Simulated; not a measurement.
## VIr: single-point calculation

System: VIr (Cmmm, 4 atoms in the cell).
Method: DFT PBEsol, scalar-relativistic, plane waves, PAW, no spin polarisation.

The structure derives from an entry of the Crystallography Open Database. It belongs to a series of runs on one base structure; here: no spin polarisation. Figures and captions count atoms from 1; the log counts them from 0 in places.

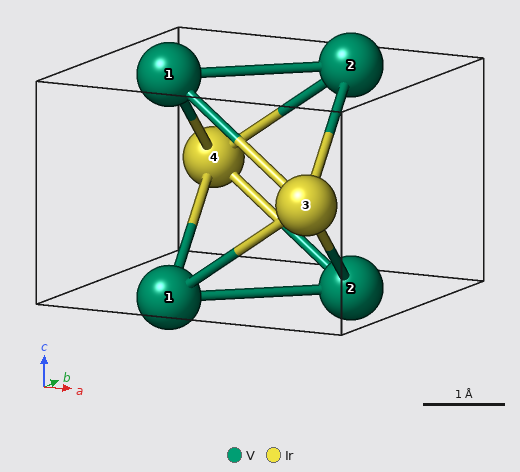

Fig. 1: The structure (ball-and-stick view of the cell of the calculation, seen slightly off an axis; atoms are numbered from 1 in the order of the input). An atom can appear more than once, as a periodic image.

Input:
```yaml
crystal:
  lattice:
    - [2.9049062729, -3.3607357735, 0.0]
    - [2.9049062729, 3.3607357735, 0.0]
    - [0.0, 0.0, 2.8012606445]
  atoms:
    - { symbol: V, position: [0.2964790639, 0.2964790639, 0.0] }
    - { symbol: V, position: [0.7035209361, 0.7035209361, 0.0] }
    - { symbol: Ir, position: [0.7843773821, 0.2156226179, 0.5] }
    - { symbol: Ir, position: [0.2156226179, 0.7843773821, 0.5] }
basis:
  ecutwfc: 420
  ecutrho_ratio: 4
kpoints:
  mp_grid: { grid: [8, 8, 12] }
hamiltonian:
  xc: pbesol
scf:
  occupations: { method: gaussian, width: 0.05 }
output:
  forces: true
  stress: true
  eigenvalues: true
```

Run as:
```bash
dft run input.yaml --threads 4 --pin off --max-ram 9216MiB --backend cpu --events-out ev --progress --plain --runs-dir out
```

The program's output:
```
Engine: dft, aarch64-unknown-linux-gnu
Pseudopotentials: kind: paw
Pseudopotential: V, paw, valence charge 13, recommended cutoff 420 eV (normal), V.paw
Pseudopotential: Ir, paw, valence charge 17, recommended cutoff 420 eV (normal), Ir.paw
Functional definition: PBEsol
  exchange = pbesol_x
  correlation = pbesol_c
Crystal: 4 atoms, lattice volume = 54.695 Å³
Basis set: ecut = 420 eV, 1059 PW (Γ), exchange–correlation on 60×60×40 points (8 copies of the dense FFT grid, shifted against one another)
Bands: 36, of which v1, the nominal top of the filled ones, is band 30 counted from 1 (29 counted from 0)
Symmetry: 8 space group operations
Space group: Cmmm (ITA 65), of the structure as read, at distance tolerance 3.8e-5 Å
k-points: 147 of 768
Non-local potential: V, projectors of the file, l = 0: 3, l = 1: 2, l = 2: 3, l = 3: 1
Non-local potential: Ir, projectors of the file, l = 0: 3, l = 1: 2, l = 2: 2, l = 3: 1
PAW form: soft (Blöchl's): semilocal exchange-correlation on the pseudo side does not see the compensation charge
PAW frozen core: V, regenerated for the run's functional, and the local potential with it (the file was generated under x = pbe(κ = 0.804, μ = 0.2195149727645171), c = pbe(β = 0.06672455060314922))
PAW frozen core: Ir, regenerated for the run's functional, and the local potential with it (the file was generated under x = pbe(κ = 0.804, μ = 0.2195149727645171), c = pbe(β = 0.06672455060314922))
PAW one-centre angular grid: V, 590 points (default); XC on 64 Gauss nodes
PAW one-centre angular grid: Ir, 590 points (default); XC on 64 Gauss nodes
Initial density: superposition of atomic densities (neutral atoms: chi_scale 0, normalization atom), corrected by the library's trained network
Initial wavefunctions: pseudopotential atomic-orbital guess
Functional: x = pbesol(κ = 0.804, μ = 0.12345679012345678), c = pbesol(β = 0.046)
SCF iter   1: F=—  HF=-29370.746524 eV  |F-HF|=—  |Δ(HF+E_count)|=         —  Δρ=1.36e-2  dr2=6.60e-2  ethr=1.77e-3  ⟨swp⟩=4.1  Hψ=16283  notcnv=0
preconditioner: auto → Kerker (q_TF=auto, 2.771 Å⁻¹)  [metal: Δε(μ)=0.021 eV  Ē_g=4.710 eV  σ=0.050 eV  W_gap=0.22  n_scr=18 (ndim 8)  ℏωp=26.6 eV  f_vac=0.000  D(μ)=2.43/eV (n_scr^D=18)]
SCF iter   2: F=—  HF=-29370.739206 eV  |F-HF|=—  |Δ(HF+E_count)|=   7.32e-3  Δρ=6.30e-3  dr2=1.22e-2  ethr=1.10e-4  ⟨swp⟩=2.0  Hψ=7149  notcnv=0  defer=191
SCF iter   3: F=—  HF=-29370.737799 eV  |F-HF|=—  |Δ(HF+E_count)|=   1.41e-3  Δρ=1.02e-3  dr2=2.60e-4  ethr=2.03e-5  ⟨swp⟩=2.0  Hψ=6357  notcnv=0  defer=191
SCF iter   4: F=—  HF=-29370.737806 eV  |F-HF|=—  |Δ(HF+E_count)|=   7.27e-6  Δρ=1.85e-4  dr2=1.90e-5  ethr=4.33e-7  ⟨swp⟩=2.0  Hψ=7064  notcnv=0  defer=191
SCF iter   5: F=—  HF=-29370.737886 eV  |F-HF|=—  |Δ(HF+E_count)|=   8.01e-5  Δρ=3.84e-5  dr2=1.08e-6  ethr=3.16e-8  ⟨swp⟩=2.0  Hψ=7079  notcnv=0  defer=191
SCF iter   6: F=—  HF=-29370.737886 eV  |F-HF|=—  |Δ(HF+E_count)|=   7.88e-8  Δρ=1.31e-5  dr2=1.07e-7  ethr=1.67e-10  ⟨swp⟩=7.2  Hψ=20010  notcnv=0
SCF iter   7: F=-29370.737886 eV  HF=-29370.737886 eV  |F-HF|=2.34e-9  |Δ(HF+E_count)|=   2.96e-8  Δρ=3.71e-6  dr2=4.60e-9  ethr=1.67e-10  ⟨swp⟩=4.2  Hψ=15548  notcnv=0
SCF 1 converged in 7 iterations: F = -29370.737886 eV  dr2 = 4.60e-9
  greatest PAW one-centre occupation: 1.000 electrons in one spin orbital (limit 2), on the Ir atom at site 3 (counted from 0), in its partial waves of l = 0
```

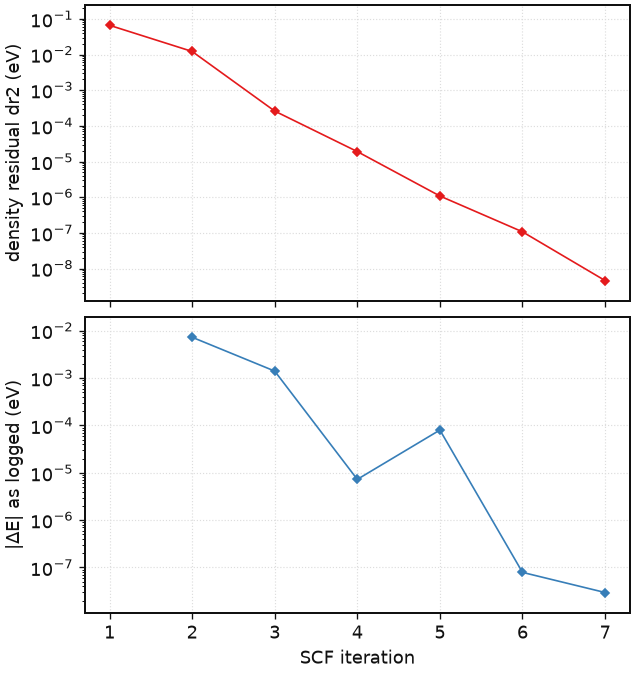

Fig. 2: Convergence of the self-consistent field: density residual dr2 and size of the energy change against the SCF iteration. The residual falls at every step.

```
SCF converged after 7 iterations
Free energy (F): -29370.737886 eV
Harris-Foulkes:  -29370.737886 eV  (|F-HF|=2.34e-9)
Internal energy: -29370.734806 eV  (E = F + TS)
E sigma→0 (E₀):  -29370.736346 eV
Entropy (-TS):   -0.003080 eV (-0.770 meV/atom)
Fermi energy:    21.401350 eV
--- Per-component energies (eV) ---
  E_band       = -480.169134
  E_kinetic    = 1917.554904
  E_local      = -3954.888897  (includes V_loc(G=0)·N_el)
  E_nonlocal   = 61.632874
  E_hartree    = 1643.767651
  E_xc         = -792.885475
  E_vxc        = -930.351868  (∫ρ·V_xc dr)
  E_paw        = -20348.895857  (= ΣΔE_a)
  E_vpaw       = -861.651101  (= ΣTr[D̂ρ^β])
  E_aug_tail   = 0.000599  (compensation charges beyond the density's cutoff)
  E_ewald      = -7897.850533
  E_core_change = 0.829928  (= ΣΔE_core)
  E_smearing   = -0.003080  (= −TS)
  E_closure    = 0.000000  (closes the sum)
  Σ components = -29370.737886   (vs F -29370.737886, Δ=0.00e0)
--- Forces (eV/Å), atoms counted from 1 ---
  atom   1  V     -0.00208830     0.00000000     0.00000000
  atom   2  V      0.00208830     0.00000000     0.00000000
  atom   3  Ir     0.00000000     0.00285556     0.00000000
  atom   4  Ir     0.00000000    -0.00285556     0.00000000
  max |Σ_I F_I| component: 4.34e-19 eV/Å
--- Stress (GPa, compression-positive) ---
       -6.673410       0.000000       0.000000
        0.000000      -6.443286       0.000000
        0.000000       0.000000      -6.439219
  P = ⅓ Tr σ = -6.5186 GPa (-65.186 kbar)
--- Band table (eV; the first three rows and the last of 147) ---
  k-point 0: bands = ["-70.9759", "-70.9644", "-42.6815", "-42.5632", "-27.9105", "-27.8695", "-27.7705", "-27.7388", "-27.6950", "-27.6694", "-16.7694", "-16.6999", "-16.6518", "-16.5024", "-16.4289", "-16.0949", "12.2303", "15.2316", "15.4734", "15.6470", "15.8448", "18.5720", "18.5740", "19.0767", "19.3809", "19.5664", "20.3108", "20.8002", "20.9820", "21.4908", "21.5681", "21.9986", "22.0614", "23.2205", "23.6442", "24.0007"]
  k-point 1: bands = ["-70.9749", "-70.9634", "-42.6792", "-42.5609", "-27.9079", "-27.8669", "-27.7682", "-27.7368", "-27.7154", "-27.6899", "-16.7682", "-16.6989", "-16.6512", "-16.5254", "-16.4499", "-16.0937", "12.4138", "15.4664", "15.6198", "15.7382", "15.9042", "18.3403", "18.4582", "19.1049", "19.2793", "19.5835", "20.1762", "20.7473", "20.8600", "21.4925", "21.6089", "21.6671", "22.0437", "23.1406", "23.7218", "24.0996"]
  k-point 2: bands = ["-70.9723", "-70.9608", "-42.6727", "-42.5544", "-27.9008", "-27.8599", "-27.7711", "-27.7619", "-27.7454", "-27.7314", "-16.7649", "-16.6962", "-16.6493", "-16.5879", "-16.5071", "-16.0902", "12.9355", "15.9652", "15.9873", "16.1323", "16.1383", "17.7983", "18.1484", "19.0251", "19.1578", "19.6074", "19.8238", "20.2517", "20.6433", "21.4887", "21.4917", "21.9496", "22.0839", "22.9392", "23.2415", "24.0588"]
  k-point 146: bands = ["-70.9571", "-70.9546", "-42.6418", "-42.5307", "-27.9951", "-27.9856", "-27.8871", "-27.8508", "-27.7230", "-27.6985", "-16.8098", "-16.7349", "-16.7223", "-16.7057", "-16.5945", "-16.0727", "15.2557", "15.4250", "15.4927", "15.6287", "16.7426", "17.1313", "17.9982", "18.0515", "20.0006", "21.0048", "21.1795", "21.6618", "22.0034", "22.1926", "22.7767", "22.9197", "23.0195", "23.2757", "24.0698", "24.1186"]
```

Summary:

```json
{"quantity": "outcome", "value": "converged"}
{"quantity": "space group (tolerance 0.01 Å)", "value": "Cmmm (65)"}
{"quantity": "electrons treated", "value": "60"}
{"quantity": "free energy", "value": "−29370.7379 eV"}
{"quantity": "Fermi energy", "value": "21.401 eV"}
{"quantity": "gap on the k-point mesh", "value": "none (metallic)"}
{"quantity": "pressure", "value": "−6.52 GPa"}
{"quantity": "largest force (length of the vector)", "value": "0.003 eV/Å"}
{"quantity": "hardware", "value": "4 threads of Arm Neoverse V1, 24 GiB of memory available, shared host"}
{"quantity": "wall time", "value": "3.8 s (CPU time 14 s)"}
{"quantity": "peak memory", "value": "0.5 GiB"}
```

The run has no spin polarisation, so a magnetic state may lie lower. Spin–orbit coupling is left out, which matters for Ir. The cell is under a tension of 6.5 GPa at this level, so it is not at its equilibrium volume.
